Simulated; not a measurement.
In doubt: one-shot GW on d or f shells is unsure, so the values of those runs are not to be relied on.

A series of runs on Cu2O (Cuprite).

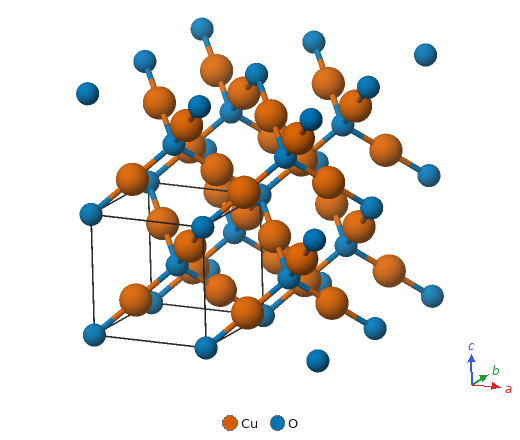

The structure (copper orange, oxygen blue). Bonds to atoms that aren't drawn are left out. 2×2×2 cells are drawn. Some periodic images of atoms are drawn too.

The database entry behind the starting cell differs from later determinations by our own check (0.1 to 0.3 % short, probably kX units), so it need not match the best structure at ambient conditions.

The structure is cubic, space group Pn-3m (No. 224). The conventional cell has a = 4.260 Å, b = 4.260 Å, c = 4.260 Å, α = 90.00°, β = 90.00°, γ = 90.00°. Nearest to Cu lie 2 O at 1.84 Å. Nearest to O lie 4 Cu at 1.84 Å. Farther neighbours and most contacts between anions are not listed.

```xyz
6
Lattice="4.2600 0.0000 0.0000 0.0000 4.2600 0.0000 0.0000 0.0000 4.2600" Properties=species:S:1:pos:R:3 pbc="T T T"
Cu    1.0650    1.0650    1.0650
Cu    1.0650    3.1950    3.1950
Cu    3.1950    3.1950    1.0650
Cu    3.1950    1.0650    3.1950
O     0.0000    0.0000    0.0000
O     2.1300    2.1300    2.1300
```

The cell and positions come from the Crystallography Open Database and are kept as given unless a step says otherwise. PAW set soft_2, made with PBE.

Gaps on one mesh (4×4×4 mesh, 322 empty bands, screening to 150 eV) as the start is changed. Program: an electronic-structure code.

| run | U (eV) | start gap (eV) | G0W0 gap (eV) |
| --- | --- | --- | --- |
| LDA | 0 | 0.538 | 1.383 |
| LDA+U(Cu-d,2) | 2 | 0.678 | 1.545 |
| LDA+U(Cu-d,6) | 6 | 0.928 | 1.811 |

Q: Fit the last column against U by a straight line and predict the withheld run, LDA+U(Cu-d,1) (U = 1). How good is the prediction?

Least squares: the means are x = 2.667 and y = 1.580 eV; Σ(x − x̄)(y − ȳ) = 1.319 and Σ(x − x̄)² = 18.67, so the slope is 0.07068.

G0W0: 1.391 +0.0707 x eV, with an r.m.s. residual of 0.009 eV. It predicts 1.462 eV; the run gave 1.467 eV, a miss of +0.005 eV, 1 % of the range of the series. The prediction is good.

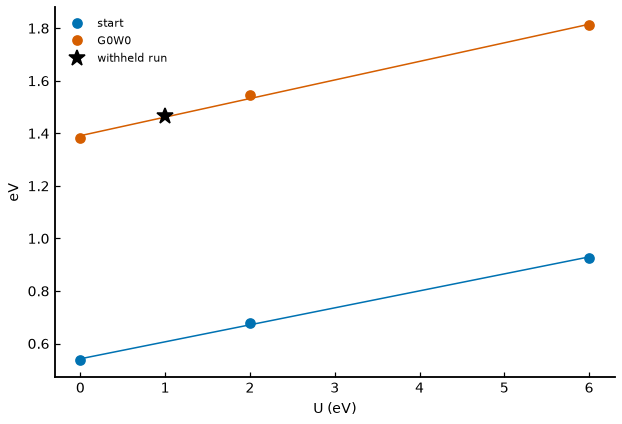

The fit and the withheld run.

The slopes are 0.065 (start) and 0.071 (G0W0) eV per unit.

Limits: not at the basis limit; d shell near the gap, gap tends to lie low; coarse k mesh.

Wall times in the study that this comes from, which may hold more runs than are used here (G0W0, Cu2O, 6 atoms, k-mesh 4×4×4, cutoff 420 eV, 322 empty bands, screening cutoff 150 eV, contour deformation), all on 1 × NVIDIA H100 80GB HBM3 (shared by up to 3 runs) with 3 threads of AMD EPYC 7R13 (Zen 3), shared host:

| level | runs | wall time |
| --- | --- | --- |
| LDA | 1 | 13 s |
| LDA+U | 3 | 9.7 to 15 s each |

[Paths, hosts, dates, memory and timing lines, banners, echoed tables and standing remarks are left out of the program output.]

[Logs are printed without paths, hosts, clocks, repeated set-up lines and the standing remarks that a program may print on its own settings, such as how far it seeks lower states.]

[Runs of the session that timed out or met a known fault of the program may be left out.]

[Cells called generated may have been cut or substituted from an entry of the Crystallography Open Database or the Materials Project.]

[Hosts, paths, dates, database ids (printed as entryN), source tags and the programs' standing remarks are cut or masked in the printed files.]
